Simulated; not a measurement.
# ScBe5 (P6/mmm): equation of state with a fit, by script

A script is to give an equation of state with a fit; the system is ScBe5 (P6/mmm).

Computed with an electronic-structure code, driven from Python. Level of theory: DFT PBEsol, plane waves, PAW.

## Step 1: The system

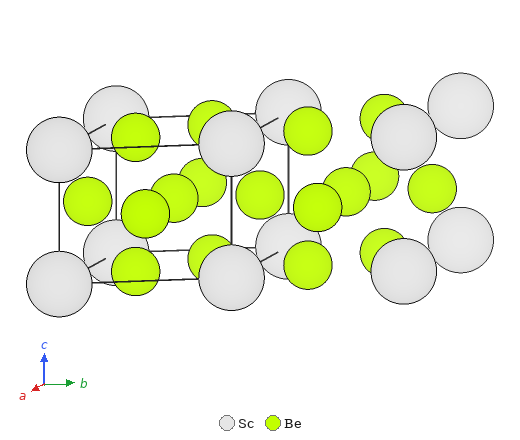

The starting structure, viewed slightly off an axis; scandium white, beryllium green. 1×2×1 cells are drawn. Atoms on cell faces are repeated.

No structure file is read: the coordinates are typed or built in the script.

## Step 2: The script

The input, eos_scbe5.py:

```python
import warnings

import dft as az
from ase.eos import EquationOfState
from ase.units import GPa
import numpy as np

SETTINGS = {
    "functional": "PBEsol",
    "filling": "fermi_dirac",
    "sigma": 0.1,
    "kmesh": (6, 6, 7),
}

VECTORS = np.array([
    [4.53656049, 0.0, 0.0],
    [-2.26828025, 3.92877663, 0.0],
    [0.0, 0.0, 3.53031121],
])
SITES = [
    ("Sc", (0.0, 0.0, 0.0)),
    ("Be", (1 / 3, 2 / 3, 0.0)),
    ("Be", (2 / 3, 1 / 3, 0.0)),
    ("Be", (0.5, 0.0, 0.5)),
    ("Be", (0.5, 0.5, 0.5)),
    ("Be", (0.0, 0.5, 0.5)),
]


def build(cell):
    crystal = az.Crystal(lattice=az.Lattice.of(cell))
    for symbol, position in SITES:
        crystal = crystal.atom(symbol, position)
    return crystal


def main() -> None:
    warnings.simplefilter("ignore", az.DeckWarning)

    volumes, energies, pressures = [], [], []
    for scale in np.linspace(0.92, 1.08, 7):
        cell = VECTORS * scale ** (1 / 3)
        calculation = (
            build(cell).calculation()
            .functional(SETTINGS["functional"])
            .basis(38 * az.Ry)
            .occupations(SETTINGS["filling"], width=SETTINGS["sigma"])
            .kpoints(*SETTINGS["kmesh"])
            .stress()
        )
        report = calculation.run().report
        volumes.append(abs(np.linalg.det(cell)) / len(SITES))
        energies.append(report["free_energy_ev"] / len(SITES))
        pressures.append(np.trace(report["stress_gpa"]) / 3)
        print(f"V = {volumes[-1]:8.4f} A^3/atom  F = {energies[-1]:.5f} eV/atom  P = {pressures[-1]:8.3f} GPa")

    eos = EquationOfState(volumes, energies, eos="birchmurnaghan")
    v0, e0, bulk = eos.fit()
    print(f"V0 = {v0:.4f} A^3/atom, E0 = {e0:.5f} eV/atom, B = {bulk / GPa:.1f} GPa")
    eos.plot("eos.png")


if __name__ == "__main__":
    main()
```

## Step 3: The input behind the calls

The engine receives this input (first run):

```yaml
crystal:
  lattice:
    - [4.412208042039938, 0.0, 0.0]
    - [-2.2061040258829134, 3.821084251047773, 0.0]
    - [0.0, 0.0, 3.433541235921169]
  atoms:
    - { symbol: Sc, position: [0.0, 0.0, 0.0] }
    - { symbol: Be, position: [0.3333333333333333, 0.6666666666666666, 0.0] }
    - { symbol: Be, position: [0.6666666666666666, 0.3333333333333333, 0.0] }
    - { symbol: Be, position: [0.5, 0.0, 0.5] }
    - { symbol: Be, position: [0.5, 0.5, 0.5] }
    - { symbol: Be, position: [0.0, 0.5, 0.5] }
basis:
  ecutwfc: 517.016338673772
kpoints:
  mp_grid:
    grid: [6, 6, 7]
hamiltonian:
  xc: pbesol
scf:
  occupations:
    method: fermi_dirac
    width: 0.1
output:
  stress: true
```

## Step 4: Launch

Started as:

```sh
python eos_scbe5.py
```

Output:

```text
V =   9.6479 A^3/atom  F = -427.37640 eV/atom  P =    7.112 GPa
V =   9.9276 A^3/atom  F = -427.38553 eV/atom  P =    3.424 GPa
V =  10.2072 A^3/atom  F = -427.38860 eV/atom  P =    0.166 GPa
V =  10.4869 A^3/atom  F = -427.38633 eV/atom  P =   -2.716 GPa
V =  10.7665 A^3/atom  F = -427.37932 eV/atom  P =   -5.267 GPa
V =  11.0462 A^3/atom  F = -427.36811 eV/atom  P =   -7.526 GPa
V =  11.3258 A^3/atom  F = -427.35320 eV/atom  P =   -9.527 GPa
V0 = 10.2225 A^3/atom, E0 = -427.38861 eV/atom, B = 111.2 GPa
```

Run time: 5.6 s. Hardware: 1 thread of AMD EPYC 9R45 (Zen 5), shared host; peak memory 0.45 GiB.

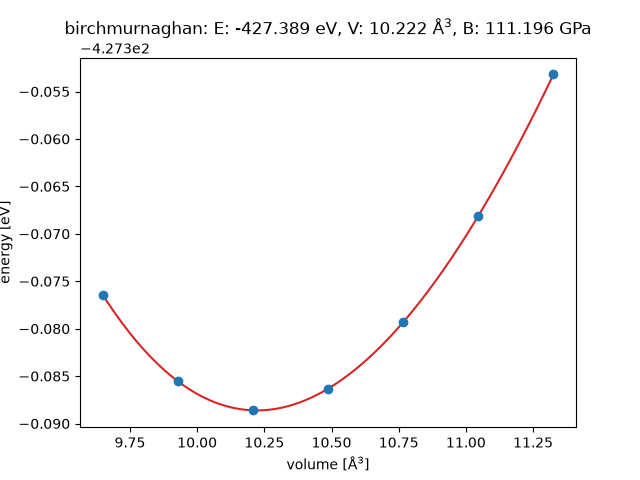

The script's own figure, eos.png.

## Step 5: Inputs of later runs

The engine's inputs for some of the other runs:

Run 4, against run 1:

```diff
@@ -3,3 +3,3 @@
-    - [4.412208042039938, 0.0, 0.0]
-    - [-2.2061040258829134, 3.821084251047773, 0.0]
-    - [0.0, 0.0, 3.433541235921169]
+    - [4.53656049, 0.0, 0.0]
+    - [-2.26828025, 3.92877663, 0.0]
+    - [0.0, 0.0, 3.53031121]
```

Run 5, against run 1:

```diff
@@ -3,3 +3,3 @@
-    - [4.412208042039938, 0.0, 0.0]
-    - [-2.2061040258829134, 3.821084251047773, 0.0]
-    - [0.0, 0.0, 3.433541235921169]
+    - [4.576532245537, 0.0, 0.0]
+    - [-2.2882661278125553, 3.963393185727628, 0.0]
+    - [0.0, 0.0, 3.5614168762788267]
```

Run 7, against run 1:

```diff
@@ -3,3 +3,3 @@
-    - [4.412208042039938, 0.0, 0.0]
-    - [-2.2061040258829134, 3.821084251047773, 0.0]
-    - [0.0, 0.0, 3.433541235921169]
+    - [4.6544455911263105, 0.0, 0.0]
+    - [-2.327222800693083, 4.03086812229932, 0.0]
+    - [0.0, 0.0, 3.622048352029863]
```

## Step 6: Run by run

One row for each of the 7 runs:

```csv
run,volume (Å³/atom),energy from run 3 (meV/atom),pressure (GPa),SCF cycles,CPU time (s)
1,9.648,12.20,7.11,6,0.62
2,9.928,3.07,3.42,6,0.58
3,10.207,0.00,0.17,6,0.59
4,10.487,2.28,-2.72,6,0.6
5,10.767,9.29,-5.27,6,0.61
6,11.046,20.49,-7.53,6,0.62
7,11.326,35.41,-9.53,6,0.62
```

Energies are free energies F = E - TS of the smeared occupations. 

## Step 7: Outcome

| quantity | value |
| --- | --- |
| runs compared | 7 |
| range of energy | 35.41 meV/atom |
| lowest point, volume (Å³/atom) | 10.207 |
| equilibrium volume (fit) | 10.22 Å³/atom |
| bulk modulus (fit) | 111 GPa |

A third-order Birch-Murnaghan fit through the 7 points has its minimum at 10.22 Å³ an atom, 2.5 % below the typed cell, with a bulk modulus of 111 GPa and dB/dP = 3.5. From that minimum the energy rises by 12.2 meV an atom on the compressed side and 35.4 meV on the expanded side. What to keep in mind:
- The run is spin-unpolarised.
- Shape and fractional positions are held along the curve, so the bulk modulus is an upper value where they are free to relax.
- For a metal this k-point mesh is coarse: on a finer one energies can move by several to tens of meV an atom and pressures by half a GPa or more, differences at one mesh by less.
- Pressure is positive in compression.
- This cell is a computed structure, which may not be the phase found in nature.
